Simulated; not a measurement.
Run report: CH3BSi, single-point calculation

CH3BSi, computed with RKS B3LYP-D4/def2-TZVPP.

The geometry comes from this level: PBE0-D4/def2-TZVP.

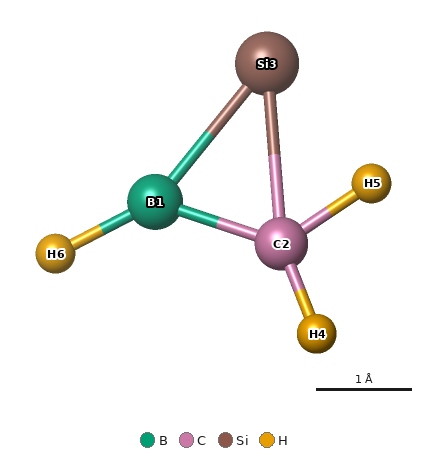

The structure (ball-and-stick view, seen at a tilt; atoms are numbered from 1 in the order of the input).

### Summary

- outcome: converged
- total energy: −9638.7035 eV
- mean-field energy: −9638.5314 eV
- dispersion energy: −0.1720 eV
- SCF solution under orbital rotations: stable
- hardware: 2 threads of Arm Neoverse V1, 23 GiB of memory available, shared host
- wall time: 1.5 s (CPU time 2.8 s)
- peak memory: 0.33 GiB

### Input
```yaml
crystal:
  periodic: [false, false, false]
  atoms:
    - {symbol: B, position_ang: [0.138191, -0.174068, 0.961506]}
    - {symbol: C, position_ang: [-0.257189, -0.152380, -0.442603]}
    - {symbol: Si, position_ang: [1.073232, 1.242928, 0.133189]}
    - {symbol: H, position_ang: [-0.941264, -0.770066, -1.021442]}
    - {symbol: H, position_ang: [0.121850, 0.581663, -1.230167]}
    - {symbol: H, position_ang: [-0.171187, -0.866866, 1.868261]}
basis:
  gaussian: {orbitals: def2-TZVPP}
hamiltonian: {xc: {name: B3LYP}, dispersion: d4}
```

Launched with:
```bash
dft run in.yaml --threads 2 --pin off --events-out ev --progress --plain --max-ram 4352MiB
```

### Output
```
Functional definition: B3LYP
  name "B3LYP"
  cite "Stephens, Devlin, Chabalowski & Frisch, J. Phys. Chem. 98, 11623 (1994) doi:10.1021/j100096a001"
  cite "Becke, Phys. Rev. A 38, 3098 (1988) doi:10.1103/PhysRevA.38.3098"
  cite "Lee, Yang & Parr, Phys. Rev. B 37, 785 (1988) doi:10.1103/PhysRevB.37.785"
  cite "Vosko, Wilk & Nusair, Can. J. Phys. 58, 1200 (1980) doi:10.1139/p80-159"
  parameter a0 = 0.2
  parameter ax = 0.72
  parameter ac = 0.81
  exchange = (1 - a0 - ax)*slater_x + ax*b88_x + a0*exact_x
  correlation = (1 - ac)*vwn_rpa_c + ac*lyp_c
817 factors; their error is unknown
mean field evaluation 1: about -9628.1761 eV, gradient 6.2e1 eV
mean field evaluation 2: about -9585.3510 eV, gradient 1.2e2 eV
mean field evaluation 4: about -9638.3402 eV, gradient 7.7e0 eV
mean field evaluation 8: about -9638.5238 eV, gradient 2.0e-1 eV
mean field evaluation 16: about -9638.5312 eV, gradient 2.2e-5 eV
mean field -9638.53122846 eV, -354.2094894149 hartree, gradient 2.2e-5 eV, S^2 0.000000; 0 other end points of the search recorded, 0 dependent functions left out
reference -9638.53144961 eV, -354.2094975418 hartree; 14, 14 occupied and 132, 132 virtual orbitals, 817 factors
Total energy: -9638.70346396 eV, -354.2158189525 hartree
```
